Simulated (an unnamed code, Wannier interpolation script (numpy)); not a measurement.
# TiAu: Hall response under strain

Aim: follow the Hall conductivities of TiAu as the cell is strained.

Program: the unnamed code. Level of theory: PBEsol, plane waves, spinors with spin–orbit coupling; Wannier interpolation. Results are calculated unless marked as measured.

**1. The starting structure**

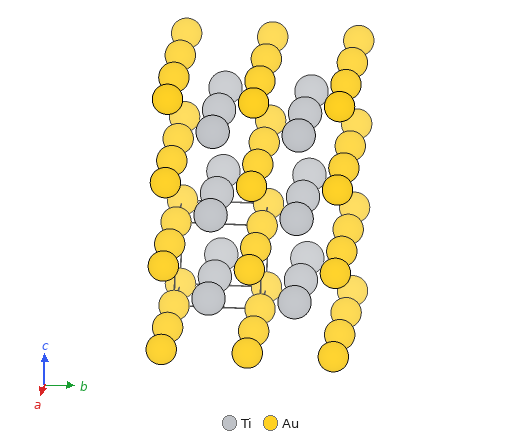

Start, viewed slightly off an axis; titanium light grey, gold yellow. 3×2×3 cells are drawn. Some periodic images of atoms are drawn too.

The cell is taken from the Crystallography Open Database. 

**2. SCF on spinors, the unnamed code**

Anomalous and spin Hall currents need spin–orbit coupling here, so the states are spinors from the start. The run fixes the density and the energy scale for the windows of the Wannier step. With the coupling on, the direction of the moments lowers the symmetry and decides which components may be finite. A path through the zone is solved too, as a test for the model.

Starting order: parallel moments, majority spin along (0.00, 0.00, 1.00).

Contents of input.yaml:

```yaml
crystal:
  lattice:
    - [3.254, 0.0, 0.0]
    - [0.0, 3.254, 0.0]
    - [0.0, 0.0, 3.254]
  atoms:
    - { symbol: Ti, position: [0.5, 0.5, 0.5], spin: 1.0, spin_axis: [0.0, 0.0, 1.0] }
    - { symbol: Au, position: [0.0, 0.0, 0.0] }
kpoints:
  mp_grid: { grid: [7, 7, 7] }
  band_path:
    path:
      - [0.0, 0.0, 0.0]
      - [0.0, 0.5, 0.0]
      - [0.5, 0.5, 0.0]
      - [0.0, 0.0, 0.0]
      - [0.5, 0.5, 0.5]
      - [0.0, 0.5, 0.0]
    npoints: 15
scf:
  occupations: { method: fermi_dirac, width: 0.05 }
  n_extra_bands: 23
  max_iter: 120
hamiltonian:
  xc: pbesol
  pseudopotentials: { kind: nc_fr }
magnetization:
  noncollinear: true
  spin_orbit: true
basis:
  ecutwfc: 910.0
output:
  write_bands: true
  eigenvalues: true
checkpoint:
  write: ck
```

On the command line:

```console
dft run input.yaml --threads 2 --pin off --max-ram 5120MiB --backend cpu --events-out ev --progress --plain --runs-dir out
```

Numbers of over 12 decimals in the logs are rounded to 6 here.

What it wrote:

```text
Warning: basis.ecutwfc = 910 eV is below the records' recommended 1142.878222 eV, and the density's cutoff is lower with it unless basis.ecutrho_ratio is high enough to keep the records' density cutoff: compare with a run at a higher cutoff
scf.n_extra_bands = 23 over 31 filled bands (N_el = 31.0): the run solves 54 bands
Engine: dft, aarch64-unknown-linux-gnu
Pseudopotentials: kind: nc_fr
[...]
k-point 0: bands = [... 27 lower, 13.5209, 17.1862, 17.1871, 18.0918, 18.0931, 18.9785, 19.0127, 19.0589, ... 19 higher]
  k-point 1: bands = [... 27 lower, 13.4881, 16.9939, 17.2210, 17.9063, 18.0737, 18.4963, 18.6173, 18.9092, ... 19 higher]
  k-point 2: bands = [... 27 lower, 13.4756, 16.5362, 16.8736, 17.3932, 17.4717, 17.7963, 17.8849, 18.2529, ... 19 higher]
  k-point 39: bands = [... 27 lower, 14.8454, 15.5187, 15.6262, 15.9398, 16.1022, 18.8807, 18.8863, 19.9293, ... 19 higher]
[key lines of the parts left out:]
SCF converged after 17 iterations
Magnetization: |M| = 1.0919 μB,  M = (-0.0000, +0.0000, +1.0919) μB
Free energy (F): -5632.219995 eV
Fermi energy:    17.261054 eV
```

It took 65 s on 2 threads of Arm Neoverse V2, shared host; peak memory 0.65 GiB.

Read from the output:

```
Fermi energy  : 17.26 eV
magnetization : 1.092 μB
```

The run ends ferromagnetic, in the typed pattern.

The cutoff lies under the one recommended for these potentials, to save time; total energies need not be converged at it.

**3. Wannier functions**

Hall sums need up to millions of k-points, far too many to solve directly. Wannier functions carry the Hamiltonian from a coarse mesh to any point. States in the frozen window are kept exactly on the mesh, and the wide outer window gives the s and p orbitals states to project on.

Trial orbitals: Ti 4s, Ti 4p, Ti 3d, Au 6s, Au 6p and Au 5d (36 spinor functions). The windows are counted from the Fermi energy of the run before: outer to 37.3 eV above it, frozen to 3.0 eV.

input.yaml, the sections that differ from step 2:

```yaml
kpoints:
  mp_grid: { grid: [7, 7, 7] }
checkpoint:
  read: ck
  post_process_only: true
output:
  wannier:
    kmesh: [4, 4, 4]
    projections:
      - { species: Ti, l: s, shell: 4 }
      - { species: Ti, l: p, shell: 4 }
      - { species: Ti, l: d, shell: 3 }
      - { species: Au, l: s, shell: 6 }
      - { species: Au, l: p, shell: 6 }
      - { species: Au, l: d, shell: 5 }
    seedname: w
    disentanglement: { window: [8.28, 54.56], frozen_window: [8.28, 20.26] }
# crystal, scf, hamiltonian, magnetization, basis: as in step 2
```

What it wrote:

```text
[...]
Ti: the file doesn't list 4p, so it is added from the neutral free atom
Au: the file doesn't list 6p, so it is added from the neutral free atom
[...]
Crystal: 2 atoms, lattice volume = 34.455 Å³
Basis set: ecut = 910 eV, 2109 PW (Γ)
Bands: 54, of which v1, the nominal top of the filled ones, is band 31 counted from 1 (30 counted from 0)
Symmetry: 8 space group operations + 8 with time reversal
[...]
--- Band table (eV; the first three rows and the last of 40) ---
  k-point 0: bands = [... 27 lower, 13.5209, 17.1862, 17.1871, 18.0918, 18.0931, 18.9785, 19.0127, 19.0589, ... 19 higher]
  k-point 1: bands = [... 27 lower, 13.4881, 16.9939, 17.2210, 17.9063, 18.0737, 18.4963, 18.6173, 18.9092, ... 19 higher]
  k-point 2: bands = [... 27 lower, 13.4756, 16.5362, 16.8736, 17.3932, 17.4717, 17.7963, 17.8849, 18.2529, ... 19 higher]
  k-point 39: bands = [... 27 lower, 14.8454, 15.5187, 15.6262, 15.9398, 16.1022, 18.8807, 18.8863, 19.9293, ... 19 higher]
[key lines of the parts left out:]
Magnetization: |M| = 1.0919 μB,  M = (-0.0000, -0.0000, +1.0919) μB
Free energy (F): -5632.219995 eV
Fermi energy:    17.261054 eV
```

Wall time 1.9 min (2 threads); peak memory 0.96 GiB; 3.8 min of CPU time.

The run warns that some states missed the solver's threshold; the test on the path below shows whether that reached the model.

The run wrote the overlaps, projections and energies for the next step.

**4. Berry-phase sums**

The Berry curvature peaks sharply where spin–orbit coupling splits states near the Fermi energy, so the sum is repeated on finer meshes, and a temperature smooths the occupation step.

A script picks the subspace from the projections, lowers the spread by a short descent, and takes spin and orbital operators from the orthonormalised projections. Pairs of states closer than 0.02 eV are damped in the spin and orbital sums (the key broadening serves the optics alone). Meshes are rounded to multiples of the Wannier mesh, and the results are averaged over the point group, which imposes its zeros and equalities. The tops of the windows are set anew from the energies on the Wannier mesh. The key l_leaves_out drops the listed p shells from the orbital operator. Vectors are given as (σ_yz, σ_zx, σ_xy). The axis is that of the majority spin, which the programs print as a positive magnetization (up less down electrons); the magnetic moment of electrons points against their spin, so papers that count along it give the other sign.

Contents of berry.in:

```
seed = w
model = projections
fermi_energy = 17.26105
temperature = 300
threads = 2
electrons = 15
moments = -0.000 0.000 0.702  -0.000 0.000 0.108
meshes = 16 16 16  36 36 36  56 56 56
reduce_mesh = true
outer_window = 8.28 53.50
frozen_window = 8.28 20.26
subspace_iterations = 15
spread_steps = 150
start = atomic
l_leaves_out = 2 5  # p shells of the metals
broadening = 0.05
plane = -0.0 -0.5 -0.5  0 1 0  0 0 1
plane_points = 61
node_window = 0.2
node_mesh = 14
tight_binding_limit = true
bands_file = bands.tsv
path = 0 0 0  0 0.5 0  0.5 0.5 0  0 0 0  0.5 0.5 0.5  0 0.5 0
check_window = 1.5
```

On the command line:

```console
python berry.py berry.in
```

What it wrote:

```text
Wannier interpolation of Berry-phase quantities

 bands 88, functions 36, k-points 64 (4 4 4), neighbours 6
 states in the outer window: 62 to 71; frozen: 20 to 24
 subspace: Omega_I = 28.3095 A^2 after 15 iterations; least singular value of the projections 6.31e-02; spread descent 41 steps; share on the trial orbitals 0.9864
 total spread 45.8626 A^2
   n      centre (A)                     spread (A^2)
   1    1.6270    1.6270    1.6270     1.5879
   2    1.6270    1.6270    1.6270     1.5830
   3    1.6270    1.6270    1.6270     2.0222
   4    1.6270    1.6270    1.6270     2.0618
   5    1.6270    1.6270    1.6270     2.0228
   6    1.6270    1.6270    1.6270     2.0579
[...]
sums are averaged over 16 operations of the point group (8 with time reversal)
 Fermi level of the model for 15 electrons at 300 K: 17.2328 eV (-28 meV from the typed one)

 bands on the path within 1.5 eV of the Fermi level: miss against the run's own, r.m.s. 12.6 meV, largest 51 meV (907 levels)
 model ready after 9 s

 anomalous Hall conductivity at the Fermi level (S/cm)
   mesh            T = 0: yz          zx          xy    |  T: yz          zx          xy       seconds   points summed
   16   16   16          0.0         0.0      -654.1  |         0.0         0.0      -585.6       4.9      4096
   36   36   36          0.0         0.0      -611.4  |         0.0         0.0      -807.5       5.8      4800
   56   56   56          0.0         0.0      -612.8  |         0.0         0.0      -621.6      21.5     18432
 mesh 16 16 16: spin Hall z:xy x:yz y:zx     515.4     355.8     317.5; orbital    2878.2    3030.8    2741.2; Nernst   0.000   0.000  -1.600
 mesh 36 36 36: spin Hall z:xy x:yz y:zx     576.1     369.9     324.3; orbital    2896.6    3000.9    2778.6; Nernst   0.000   0.000  -1.410
 mesh 56 56 56: spin Hall z:xy x:yz y:zx     538.0     377.2     329.2; orbital    2888.6    2964.8    2746.0; Nernst   0.000   0.000  -1.994
 without the off-diagonal position elements, mesh 36 36 36, at T:         0.0         0.0      -812.5
 largest part removed by the averaging on the shifted mesh 16 16 16 (noise of model and mesh): ahc 10, shc 57, ohc 97

 at the Fermi level, T = 300 K: states below 14.998, density of states 2.220 /eV a cell
 anomalous Nernst conductivity yz zx xy (A/(m K)):     0.000     0.000    -1.994
 plasma energies xx yy zz (eV):    4.144    4.144    4.119
 spin moment of the model (muB):    0.000    0.000    1.016
 orbital moment about the atoms (muB):   0.0000   0.0000   0.0461
 spin Hall conductivity ((hbar/e) S/cm); rows current, columns field
   x         0.0        0.0        0.0
             0.0        0.0      377.2
             0.0     -329.2        0.0
   y         0.0        0.0     -377.2
             0.0        0.0        0.0
           329.2        0.0        0.0
   z         0.0      538.0        0.0
          -538.0        0.0        0.0
             0.0        0.0        0.0
 orbital (atom-centred) Hall conductivity ((hbar/e) S/cm); rows current, columns field
   x         0.0        0.0        0.0
             0.0        0.0     2964.8
             0.0    -2746.0        0.0
   y         0.0        0.0    -2964.8
             0.0        0.0        0.0
          2746.0        0.0        0.0
   z         0.0     2888.6        0.0
         -2888.6        0.0        0.0
             0.0        0.0        0.0
[...]
curvature map on 61 x 61 points: largest |Omega| x y z (A^2)        0.2       55.4       56.2

 touching points of neighbouring bands within 0.2 eV: 40 found (6 s; the search isn't exhaustive)
    k (fractional)              lower band  E-EF (eV)  Chern number
   0.0080   0.0080   0.0000       13      -0.047 line or unresolved
  -0.5000   0.0000  -0.4944       15       0.018 line or unresolved
   0.0000   0.5000  -0.4944       15       0.018 line or unresolved
  -0.2803   0.0000  -0.2803       14      -0.110 line or unresolved
   0.0000  -0.2803  -0.2803       14      -0.110 line or unresolved
  -0.0080  -0.0080   0.0000       13      -0.047 line or unresolved
   0.0000   0.5000   0.0179       17       0.056 line or unresolved
   0.5000   0.0000   0.0179       17       0.056 line or unresolved
   0.2194   0.2194   0.2153       13      -0.089       -1
   0.2580  -0.2772   0.0000       15       0.035 line or unresolved
  -0.2773   0.2579   0.0000       15       0.035 line or unresolved
  -0.2194  -0.2194  -0.2153       13      -0.089       +1
   0.2194   0.2194  -0.2153       13      -0.089       +1
  -0.2194  -0.2194   0.2153       13      -0.089       -1
   0.2437  -0.2108  -0.2086       13      -0.102 line or unresolved
  -0.2108   0.2437  -0.2086       13      -0.102 line or unresolved
  -0.2108   0.2437   0.2086       13      -0.102 line or unresolved
   0.2437  -0.2108   0.2086       13      -0.102 line or unresolved
   0.0430   0.5000   0.1225       16       0.100 line or unresolved
  -0.5000   0.0430   0.1225       16       0.100 line or unresolved
  -0.2740  -0.2681   0.0000       15       0.024 line or unresolved
   0.0000   0.3172   0.3169       15      -0.070 line or unresolved
   0.3172   0.0000   0.3169       15      -0.070 line or unresolved
   0.1495   0.2305  -0.5000       15      -0.099 line or unresolved
   0.2305   0.1495  -0.5000       15      -0.099 line or unresolved
   0.0080  -0.0080   0.0000       13      -0.047 line or unresolved
  -0.0080   0.0080   0.0000       13      -0.047 line or unresolved
   0.0249  -0.3494   0.5000       15       0.113 line or unresolved
  -0.3494   0.0249   0.5000       15       0.113 line or unresolved
   0.0000  -0.5000  -0.3547       15       0.123 line or unresolved
   0.5000   0.0000  -0.3547       15       0.123 line or unresolved
  -0.2717   0.0000   0.3219       14      -0.195 line or unresolved
   0.0000  -0.2717   0.3219       14      -0.195 line or unresolved
   0.3223   0.0000  -0.2711       14      -0.196 line or unresolved
   0.0000   0.3223  -0.2711       14      -0.196 line or unresolved
  -0.0430  -0.5000   0.1225       16       0.100 line or unresolved
   0.5000  -0.0430   0.1225       16       0.100 line or unresolved
   0.2803   0.0000   0.2803       14      -0.110 line or unresolved
   0.0000   0.2803   0.2803       14      -0.110 line or unresolved
  -0.2194   0.2194   0.2153       13      -0.089       -1

 done after 54 s
```

The job ended after 54 s (2 threads; peak memory 0.33 GiB).

Counting electrons on the dense mesh moves the Fermi energy by -28 meV from the typed one; the mesh and smearing of the self-consistent run and the miss of the model all enter. All sums of the script use the moved value.

The model follows the run's bands within 1.5 eV of the Fermi energy to 13 meV r.m.s. and 51 meV at worst, inside the 50 and 400 meV that were set as limits.

On the meshes from coarse to fine the Hall conductivity along the spin axis at 300 K reads -586, -808 and -622 S/cm. The last step changes it by about 30 %, so the sum is not converged.

On the meshes from coarse to fine the spin Hall component z:xy at 300 K reads 515, 576 and 538 (hbar/e) S/cm. The last step changes it by about 7 %.

T = 300 K, mesh [56, 56, 56]. Anomalous Hall conductivity, xy against shift of the Fermi energy, zero at the neutral filling:

```
shift of the Fermi energy (eV)  anomalous Hall conductivity, xy (S/cm)
                          -1.4                                     209
                          -1.2                                    83.3
                          -1.0                                    28.3
                          -0.8                                    70.9
                          -0.6                                     221
                          -0.4                                     356
                          -0.2                                     424
                           0.0                                    -622
                           0.2                                     287
                           0.4                                     493
                           0.6                                     253
                           0.8                                    47.1
                           1.0                                    75.4
                           1.2                                     319
                           1.4                                   -7.50
```

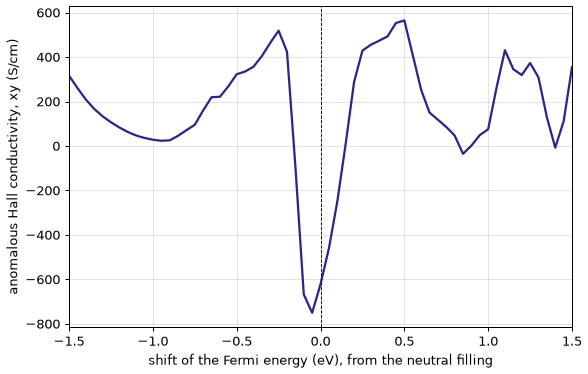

Anomalous Hall conductivity, xy against shift of the Fermi energy.

T = 300 K, mesh [56, 56, 56]. The spin Hall conductivity, z:xy by shift of the Fermi energy, zero at the neutral filling:

```
shift of the Fermi energy (eV)  spin Hall conductivity, z:xy ((hbar/e) S/cm)
                          -1.4                                           195
                          -1.2                                           161
                          -1.0                                           159
                          -0.8                                           129
                          -0.6                                          48.6
                          -0.4                                         -29.7
                          -0.2                                           125
                           0.0                                           538
                           0.2                                           197
                           0.4                                          43.5
                           0.6                                          59.3
                           0.8                                             7
                           1.0                                           0.8
                           1.2                                           137
                           1.4                                           249
```

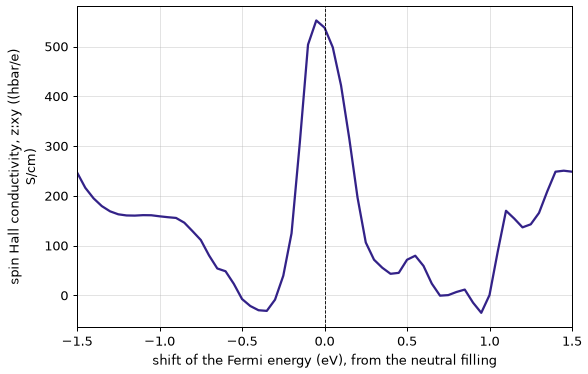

Spin Hall conductivity, z:xy, plotted against shift of the Fermi energy.

**5. Self-consistent run, the unnamed code**

The cell is changed (axial strain +0.040, counted from the unstrained cell), and the chain is run anew.

Starting order: parallel moments, majority spin along (0.00, 0.00, 1.00).

The cell differs from the one that the last finished run ended in (a 3.254 → 3.191 Å, b 3.254 → 3.191 Å, c 3.254 → 3.384 Å).

input.yaml, the sections that differ from step 3:

```yaml
crystal:
  lattice:
    - [3.19080952, 0.0, 0.0]
    - [0.0, 3.19080952, 0.0]
    - [0.0, 0.0, 3.38416]
  atoms:
    - { symbol: Ti, position: [0.5, 0.5, 0.5], spin: 1.0, spin_axis: [0.0, 0.0, 1.0] }
    - { symbol: Au, position: [0.0, 0.0, 0.0] }
kpoints:
  mp_grid: { grid: [7, 7, 6] }
  band_path:
    path:
      - [0.0, 0.0, 0.0]
      - [0.0, 0.5, 0.0]
      - [0.5, 0.5, 0.0]
      - [0.0, 0.0, 0.0]
      - [0.0, 0.0, 0.5]
      - [0.0, 0.5, 0.5]
    npoints: 15
output:
  write_bands: true
  eigenvalues: true
checkpoint:
  write: ck
# scf, hamiltonian, magnetization, basis: as in step 3
```

On the command line:

```console
dft run input.yaml --threads 2 --pin off --max-ram 5120MiB --backend cpu --events-out ev --progress --plain --runs-dir out
```

What it wrote:

```text
[...]
Crystal: 2 atoms, lattice volume = 34.455 Å³
Basis set: ecut = 910 eV, 2161 PW (Γ)
Bands: 54, of which v1, the nominal top of the filled ones, is band 31 counted from 1 (30 counted from 0)
Symmetry: 8 space group operations + 8 with time reversal
[...]
k-points: 40 of 294 (time reversal used)
[...]
k-point 0: bands = [... 27 lower, 13.5432, 17.0082, 17.3649, 17.9101, 18.0811, 18.9576, 19.0417, 19.0602, ... 19 higher]
  k-point 1: bands = [... 27 lower, 13.5473, 16.7680, 17.2676, 17.6778, 17.9029, 18.4418, 18.5597, 18.9207, ... 19 higher]
  k-point 2: bands = [... 27 lower, 13.5997, 16.1356, 16.2565, 16.4524, 17.1932, 17.6920, 17.8262, 18.1634, ... 19 higher]
  k-point 39: bands = [... 27 lower, 14.9044, 15.3593, 15.4766, 15.7684, 16.0222, 18.8893, 18.9915, 19.7476, ... 19 higher]
[key lines of the parts left out:]
SCF converged after 16 iterations
Magnetization: |M| = 0.9615 μB,  M = (-0.0000, +0.0000, +0.9615) μB
Free energy (F): -5632.235609 eV
Fermi energy:    17.221349 eV
```

Wall time 60 s (2 threads); peak memory 0.63 GiB; 2 min of CPU time.

Numbers from this step:

| Item | Value |
| --- | --- |
| Fermi energy | 17.22 eV |
| magnetization | 0.9615 μB |

The run ends ferromagnetic, in the typed pattern.

(Part 1 of 2 ends here.)

[Logs and program files are shortened in this print: banners, set-up blocks, solver, clock and traceback lines can be left out without a mark of their own.]

[Logs are printed without paths, hosts, clocks, repeated set-up lines and the standing remarks that a program may print on its own settings, such as how far it seeks lower states.]

[Hosts, paths, dates, database ids (printed as entryN), source tags and the programs' standing remarks are cut or masked in the printed files.]

[Where a cell is said to come from a database of computed structures, the database is the Materials Project.]

[Lattice constants of own cells that a recipe calls measured were typed without a cited source.]
